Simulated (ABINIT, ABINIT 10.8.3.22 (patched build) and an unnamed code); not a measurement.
**Do two plane-wave codes agree on CaS (Oldhamite)?**

At matched settings, how closely do two programs agree for CaS (Oldhamite)?

Main program and level: ABINIT 10.8.3.22 (patched build) and the unnamed code; LDA and many-body steps on it, plane waves.

The database entry behind the starting cell differs from later determinations by our own check (0.1 to 0.3 % short, probably kX units), so it need not match the best structure at ambient conditions.

## Step 1: Starting point

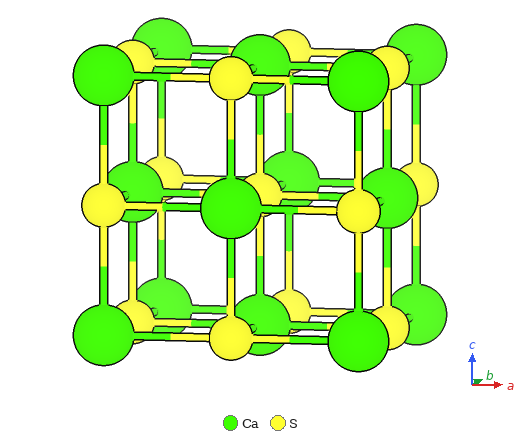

The cell as given, slightly off an axis (calcium green, sulfur yellow). This picture shows the conventional cell, with its axes. Some periodic images of atoms are drawn too.

The cell and positions come from the Crystallography Open Database and are kept as given unless a step says otherwise.

## Step 2: Empty states on the mesh, 4×4×4 mesh, 122 bands

This step: ABINIT 10.8.3.22 (patched build); DFT, LDA, plane waves, norm-conserving pseudopotentials.

The sums over transitions need many empty states on a uniform mesh; this step solves for them.

Input file run.abi:

```
acell 3*1.0 Angstrom
rprim 
  -0.000000000000 2.843000000000 2.843000000000
  2.843000000000 -0.000000000000 2.843000000000
  2.843000000000 2.843000000000 -0.000000000000
ntypat 2
znucl 20 16
natom 2
typat 1 2
xred 
  0.000000000000 0.000000000000 0.000000000000
  0.500000000000 0.500000000000 0.500000000000
pp_dirpath "pseudos"
pseudos "Ca.upf, S.upf"
ecut 30
ngkpt 4 4 4
nshiftk 1
shiftk 0 0 0
kptopt 1
chksymbreak 0
iscf -2
irdden 1
istwfk *1
nband 122
nbdbuf 10
tolwfr 1e-09
nstep 60
prtvol 0
indata_prefix "in"
outdata_prefix "out"
tmpdata_prefix "tmp"
```

Launch:

```bash
> abinit run.abi > log
```

Numbers of over 12 decimals in the logs are rounded to 6 here.

What it wrote:

```text
.Version 10.8.3.22 of ABINIT. v10.8.2 released Aug 2026.

 Symmetries : space group Fm -3 m (#225); Bravais cF (face-center cubic)
[... echo of the input left out ...]
== DATASET  1 ==================================================================
-   mpi_nproc: 1, omp_nthreads: -1 (-1 if OMP is not activated)

--- !DatasetInfo
iteration_state: {dtset: 1, }
dimensions: {natom: 2, nkpt: 8, mband: 122, nsppol: 1, nspinor: 1, nspden: 1, mpw: 2468, }
cutoff_energies: {ecut:  30.0, pawecutdg:  -1.0, }
[...]
3.19024    3.19140    3.19140    3.19140    3.25594    3.25594    3.29288    3.29288
   3.29288    3.32696    3.42977    3.46411    3.46411    3.46411    3.54540    3.66348
   3.66404    3.66463
 prteigrs : prtvol=0 or 1, do not print more k-points.

== END DATASET(S) ==============================================================
================================================================================

 -outvars: echo values of variables after computation  --------
            nband         122
             nkpt           8
          spgroup         225
 [... the other variables as echoed above ...]

 Calculation completed.
```

Elapsed: 47 s, on 1 MPI rank of Arm Neoverse V2, shared host; peak memory 0.1 GiB.

This step gave:

* gap: 2.141 eV
* k of the valence top: 0, 0, 0
* k of the conduction bottom: 0.5, 0.5, 0
* least direct gap: 2.965 eV
* k points computed: 8
* lowest point of the top converged band, above the valence top: 85.6002 eV

On this mesh the gap is 2.141 eV.

The density comes from a self-consistent run that is not shown.

## Step 3: Screening, 4×4×4 mesh, 50 bands, screening to 114.3 eV

The RPA dielectric matrix is built and inverted for each q.

This step: RPA screening on LDA, plane waves, norm-conserving pseudopotentials.

run.abi, as its differences from that of step 2:

```diff
@@ -20,10 +20,11 @@
 chksymbreak 0
-iscf -2
-irdden 1
 istwfk *1
-nband 122
-nbdbuf 10
-tolwfr 1e-09
-nstep 60
-prtvol 0
+occopt 1
+irdwfk 1
+optdriver 3
+nband 50
+ecuteps 4.2
+inclvkb 2
+awtr 1
+symchi 1
 indata_prefix "in"
```

Launch:

```bash
> abinit run.abi > log
```

What it wrote:

```text
.Version 10.8.3.22 of ABINIT. v10.8.2 released Aug 2026.

 Symmetries : space group Fm -3 m (#225); Bravais cF (face-center cubic)
[... echo of the input left out ...]
== DATASET  1 ==================================================================
-   mpi_nproc: 1, omp_nthreads: -1 (-1 if OMP is not activated)

--- !DatasetInfo
iteration_state: {dtset: 1, }
dimensions: {natom: 2, nkpt: 8, mband: 50, nsppol: 1, nspinor: 1, nspden: 1, mpw: 2468, }
cutoff_energies: {ecut:  30.0, pawecutdg:  -1.0, }
electrons: {nelect:   1.60000000E+01, charge:   0.00000000E+00, occopt:   1.00000000E+00, tsmear:   1.00000000E-02, }

 SCREENING: Calculation of the susceptibility and dielectric matrices

 Based on a program developped by R.W. Godby, V. Olevano, G. Onida, and L. Reining.
 Incorporated in ABINIT by V. Olevano, G.-M. Rignanese, and M. Torrent.
.Using double precision arithmetic ; gwpc =  8

[... cell and pseudopotentials left out ...]
--------------------------------------------------------------------------------

 ==== K-mesh for the wavefunctions ====
 Number of points in the irreducible wedge :     8
[... list of points left out ...]
 Together with 48 symmetry operations and time-reversal symmetry
 yields    64 points in the full Brillouin Zone.

 ==== Q-mesh for the screening function ====
 Number of points in the irreducible wedge :     8
[... list of points left out ...]
 Together with 48 symmetry operations and time-reversal symmetry
 yields    64 points in the full Brillouin Zone.

 setmesh: FFT mesh size selected  =    25x   25x   25
          total number of points  =        15625

 vcoul_init : cutoff-mode = AUXILIARY_FUNCTION
 q-points for optical limit:   1
     1)      0.000010    0.000020    0.000030

- screening: taking advantage of time-reversal symmetry
- Maximum band index for partially occupied states nbvw = 8
- Remaining bands to be divided among processors   nbcw = 42
- Number of bands treated by each node ~42

 Number of electrons calculated from density =   16.0000; Expected =   16.0000
 average of density, n =  0.051590
 r_s =    1.6664
 omega_plasma =   21.9097 [eV]

 calculating chi0 at frequencies [eV] :
  1    0.000000E+00    0.000000E+00
  2    0.000000E+00    2.190973E+01

--------------------------------------------------------------------------------
  q-point number  1        q = ( 0.000000, 0.000000, 0.000000) [r.l.u.]
--------------------------------------------------------------------------------
[... chi0 elements left out ...]
 For q-point:  0.000010 0.000020 0.000030
  dielectric constant =   5.4187
  dielectric constant without local fields =   6.3226

  Average fulfillment of the sum rule on Im[epsilon] for q-point    1 :     57.58  [%]
[... wings left out ...]
  q-point number  2        q = ( 0.250000, 0.000000, 0.000000) [r.l.u.]
--------------------------------------------------------------------------------
[... chi0 elements left out ...]
  Average fulfillment of the sum rule on Im[epsilon] for q-point    2 :     71.50  [%]

 [... 6 further q-points ...]
```

Elapsed: 13 s, on 1 MPI rank; peak memory 0.19 GiB.

This step gave:

```yaml
eps_infinity_with_local_fields_on_this_mesh_along_the_program_s_q_direction: 5.419
the_same_without_local_fields: 6.323
plasma_frequency: 21.91 eV
plane_waves_in_the_screening_matrix: 137
```

Local fields lower ε∞ by 14 %. On a Γ-centred mesh this coarse the value itself is usually too large, while a short band sum pulls it down.

## Step 4: ABINIT, norm-conserving, Godby-Needs plasmon pole

The self-energy is evaluated for the states that the input lists, and the levels follow from it, in one-shot runs by the linearised quasiparticle equation.

This step: G0W0 on LDA, plane waves, norm-conserving pseudopotentials.

run.abi, as its differences from that of step 3:

```diff
@@ -23,8 +23,17 @@
 irdwfk 1
-optdriver 3
+optdriver 4
 nband 50
+gwcalctyp 0
+ecutsigx 30
+symsigma 1
+nkptgw 2
+kptgw 
+  0.0000000000 0.0000000000 0.0000000000
+  0.5000000000 0.5000000000 0.0000000000
+bdgw 
+  6 12
+  7 10
 ecuteps 4.2
-inclvkb 2
-awtr 1
-symchi 1
+irdscr 1
+ppmodel 1
 indata_prefix "in"
```

Launch:

```bash
> abinit run.abi > log
```

What it wrote:

```text
.Version 10.8.3.22 of ABINIT. v10.8.2 released Aug 2026.

 Symmetries : space group Fm -3 m (#225); Bravais cF (face-center cubic)
[... echo of the input left out ...]
== DATASET  1 ==================================================================
-   mpi_nproc: 1, omp_nthreads: -1 (-1 if OMP is not activated)

--- !DatasetInfo
iteration_state: {dtset: 1, }
dimensions: {natom: 2, nkpt: 8, mband: 50, nsppol: 1, nspinor: 1, nspden: 1, mpw: 2468, }
cutoff_energies: {ecut:  30.0, pawecutdg:  -1.0, }
electrons: {nelect:   1.60000000E+01, charge:   0.00000000E+00, occopt:   1.00000000E+00, tsmear:   1.00000000E-02, }

 SIGMA: Calculation of the GW corrections

 Based on a program developped by R.W. Godby, V. Olevano, G. Onida, and L. Reining.
 Incorporated in ABINIT by V. Olevano, G.-M. Rignanese, and M. Torrent.
.Using double precision arithmetic ; gwpc =  8

[... cell and pseudopotentials left out ...]
--------------------------------------------------------------------------------

 ==== K-mesh for the wavefunctions ====
 Number of points in the irreducible wedge :     8
[... list of points left out ...]
 Together with 48 symmetry operations and time-reversal symmetry
 yields    64 points in the full Brillouin Zone.

 ==== Q-mesh for screening function ====
 Number of points in the irreducible wedge :     8
[... list of points left out ...]
 Together with 48 symmetry operations and time-reversal symmetry
 yields    64 points in the full Brillouin Zone.

 vcoul_init : cutoff-mode = AUXILIARY_FUNCTION
 q-points for optical limit:   1
     1)      0.000010    0.000020    0.000030
 setmesh: FFT mesh size selected  =    40x   40x   40
          total number of points  =        64000

 Number of electrons calculated from density =   16.0000; Expected =   16.0000
 average of density, n =  0.051590
 r_s =    1.6664
 omega_plasma =   21.9097 [eV]

 === KS Band Gaps ===
  >>>> For spin  1
   Minimum direct gap =   2.9650 [eV], located at k-point      :   0.5000  0.5000  0.0000
   Fundamental gap    =   2.1409 [eV], Top of valence bands at :   0.0000  0.0000  0.0000
                                       Bottom of conduction at :   0.5000  0.5000  0.0000
 SIGMA fundamental parameters:
 PLASMON POLE MODEL  1
 number of plane-waves for SigmaX                 2421
 number of plane-waves for SigmaC and W            137
 number of plane-waves for wavefunctions          2421
 number of bands                                    50
 number of independent spin polarizations            1
 number of spinorial components                      1
 number of k-points in IBZ                           8
 number of q-points in IBZ                           8
 number of symmetry operations                      48
 number of k-points in BZ                           64
 number of q-points in BZ                           64
 number of frequencies for dSigma/dE                 9
 frequency step for dSigma/dE [eV]                0.25
 number of omega for Sigma on real axis              0
 max omega for Sigma on real axis  [eV]           0.00
 zcut for avoiding poles [eV]                     0.10

 EPSILON^-1 parameters (SCR file):
 dimension of the eps^-1 matrix on file            137
 dimension of the eps^-1 matrix used               137
 number of plane-waves for wavefunctions          2421
 number of bands                                    50
 number of q-points in IBZ                           8
 number of frequencies                               2
 number of real frequencies                          1
 number of imag frequencies                          1

 matrix elements of self-energy operator (all in [eV])

 Perturbative Calculation

--- !SelfEnergy_ee
iteration_state: {dtset: 1, }
kpoint     : [   0.000,    0.000,    0.000, ]
spin       : 1
KS_gap     :    3.902
QP_gap     :    5.459
Delta_QP_KS:    1.556
data: !SigmaeeData |
     Band     E0 <VxcDFT>   SigX SigC(E0)      Z dSigC/dE  Sig(E)    E-E0       E
        6   4.004 -13.024 -16.098   2.136   0.784  -0.276 -13.759  -0.735   3.268
        7   4.004 -13.024 -16.098   2.136   0.784  -0.276 -13.759  -0.735   3.268
        8   4.004 -13.024 -16.098   2.136   0.784  -0.276 -13.759  -0.735   3.268
        9   7.906  -9.868  -5.092  -3.769   0.816  -0.226  -9.047   0.821   8.727
       10   7.968 -12.379  -6.169  -4.034   0.809  -0.236 -10.618   1.762   9.730
       11   7.968 -12.379  -6.169  -4.034   0.809  -0.236 -10.618   1.762   9.730
       12   7.968 -12.379  -6.169  -4.034   0.809  -0.236 -10.618   1.762   9.730

--- !SelfEnergy_ee
iteration_state: {dtset: 1, }
kpoint     : [   0.500,    0.500,    0.000, ]
spin       : 1
KS_gap     :    2.965
QP_gap     :    5.050
Delta_QP_KS:    2.085
data: !SigmaeeData |
     Band     E0 <VxcDFT>   SigX SigC(E0)      Z dSigC/dE  Sig(E)    E-E0       E
        7   3.180 -12.597 -15.985   2.343   0.781  -0.280 -13.413  -0.816   2.364
        8   3.180 -12.597 -15.985   2.343   0.781  -0.280 -13.413  -0.816   2.364
        9   6.144 -10.499  -5.428  -3.519   0.818  -0.222  -9.229   1.269   7.414
       10   9.468 -15.088  -8.111  -4.120   0.803  -0.245 -12.794   2.294  11.762

== END DATASET(S) ==============================================================
================================================================================

 -outvars: echo values of variables after computation  --------
           etotal      0.0000000000E+00
            nband          50
             nkpt           8
          spgroup         225
 [... the other variables as echoed above ...]

 Calculation completed.
```

The job ended after 6.3 s (1 MPI rank; peak memory 0.2 GiB).

Numbers from this step:

```
G0W0 gap on the points computed              : 4.146 eV
starting gap on the mesh                     : 2.141 eV
k of the valence top                         : 0, 0, 0
k of the conduction bottom                   : 0.5, 0.5, 0
Z at the valence top                         : 0.784
Z at the conduction bottom                   : 0.818
least direct G0W0 gap on the computed points : 5.05 eV
```

The gap on the mesh goes from 2.14 eV to 4.15 eV, a correction of +2.01 eV.

## Step 5: Screening, 4×4×4 mesh, 50 bands, screening to 114.3 eV

This step: RPA screening on LDA, plane waves, norm-conserving pseudopotentials.

run.abi, as its differences from that of step 4:

```diff
@@ -23,17 +23,14 @@
 irdwfk 1
-optdriver 4
+optdriver 3
 nband 50
-gwcalctyp 0
-ecutsigx 30
-symsigma 1
-nkptgw 2
-kptgw 
-  0.0000000000 0.0000000000 0.0000000000
-  0.5000000000 0.5000000000 0.0000000000
-bdgw 
-  6 12
-  7 10
 ecuteps 4.2
-irdscr 1
-ppmodel 1
+inclvkb 2
+awtr 1
+symchi 1
+gwcalctyp 2
+nfreqre 16
+freqremax 40 eV
+nfreqim 8
+spmeth 1
+nomegasf 120
 indata_prefix "in"
```

Launch:

```bash
> abinit run.abi > log
```

What it wrote:

```text
.Version 10.8.3.22 of ABINIT. v10.8.2 released Aug 2026.

 Symmetries : space group Fm -3 m (#225); Bravais cF (face-center cubic)
[... echo of the input left out ...]
== DATASET  1 ==================================================================
-   mpi_nproc: 1, omp_nthreads: -1 (-1 if OMP is not activated)

--- !DatasetInfo
iteration_state: {dtset: 1, }
dimensions: {natom: 2, nkpt: 8, mband: 50, nsppol: 1, nspinor: 1, nspden: 1, mpw: 2468, }
cutoff_energies: {ecut:  30.0, pawecutdg:  -1.0, }
electrons: {nelect:   1.60000000E+01, charge:   0.00000000E+00, occopt:   1.00000000E+00, tsmear:   1.00000000E-02, }

 SCREENING: Calculation of the susceptibility and dielectric matrices

 Based on a program developped by R.W. Godby, V. Olevano, G. Onida, and L. Reining.
 Incorporated in ABINIT by V. Olevano, G.-M. Rignanese, and M. Torrent.
.Using double precision arithmetic ; gwpc =  8

[... cell and pseudopotentials left out ...]
--------------------------------------------------------------------------------

 ==== K-mesh for the wavefunctions ====
 Number of points in the irreducible wedge :     8
[... list of points left out ...]
 Together with 48 symmetry operations and time-reversal symmetry
 yields    64 points in the full Brillouin Zone.

 ==== Q-mesh for the screening function ====
 Number of points in the irreducible wedge :     8
[... list of points left out ...]
 Together with 48 symmetry operations and time-reversal symmetry
 yields    64 points in the full Brillouin Zone.

 setmesh: FFT mesh size selected  =    25x   25x   25
          total number of points  =        15625

 vcoul_init : cutoff-mode = AUXILIARY_FUNCTION
 q-points for optical limit:   1
     1)      0.000010    0.000020    0.000030

- screening: taking advantage of time-reversal symmetry
- Maximum band index for partially occupied states nbvw = 8
- Remaining bands to be divided among processors   nbcw = 42
- Number of bands treated by each node ~42

 Number of electrons calculated from density =   16.0000; Expected =   16.0000
 average of density, n =  0.051590
 r_s =    1.6664
 omega_plasma =   21.9097 [eV]

 calculating chi0 at frequencies [eV] :
  1    0.000000E+00    0.000000E+00
  2    2.666667E+00    0.000000E+00
  3    5.333333E+00    0.000000E+00
[...]
23    0.000000E+00    5.580027E+01
 24    0.000000E+00    7.856738E+01

--------------------------------------------------------------------------------
  q-point number  1        q = ( 0.000000, 0.000000, 0.000000) [r.l.u.]
--------------------------------------------------------------------------------
[... chi0 elements left out ...]
  [... further frequencies ...]

 No. of calculated frequencies >  15, stop printing
 For q-point:  0.000010 0.000020 0.000030
  dielectric constant =   5.4484
  dielectric constant without local fields =   6.3601

  Average fulfillment of the sum rule on Im[epsilon] for q-point    1 :     57.58  [%]
[... wings left out ...]
  q-point number  2        q = ( 0.250000, 0.000000, 0.000000) [r.l.u.]
--------------------------------------------------------------------------------
[... chi0 elements left out ...]
  [... further frequencies ...]

 No. of calculated frequencies >  15, stop printing
  Average fulfillment of the sum rule on Im[epsilon] for q-point    2 :     71.50  [%]

 [... 6 further q-points ...]
```

Run time: 21 s. Hardware: 1 MPI rank; peak memory 0.23 GiB.

This step gave:

- ε∞ with local fields, on this mesh, along the program's q direction: 5.448
- the same without local fields: 6.360
- plasma frequency: 21.91 eV
- plane waves in the screening matrix: 137

(Continued in part 2 of 2.)

[Paths, hosts, dates, memory and timing lines, banners, echoed tables and standing remarks are left out of the program output.]

[Logs are printed without paths, hosts, clocks, repeated set-up lines and the standing remarks that a program may print on its own settings, such as how far it seeks lower states.]

[Runs of the session that timed out or met a known fault of the program may be left out.]

[Hosts, paths, dates, database ids (printed as entryN), source tags and the programs' standing remarks are cut or masked in the printed files.]

[G0W0 gaps are taken among the corrected bands and points alone; a level outside them can change the order at an edge.]

[Where the unnamed code stands beside ABINIT at settings called matched, ABINIT's density can come from a denser mesh and the files from another edition; pairs whose starting gaps differed by over 0.03 eV were left out, so agreement reads better than it is.]
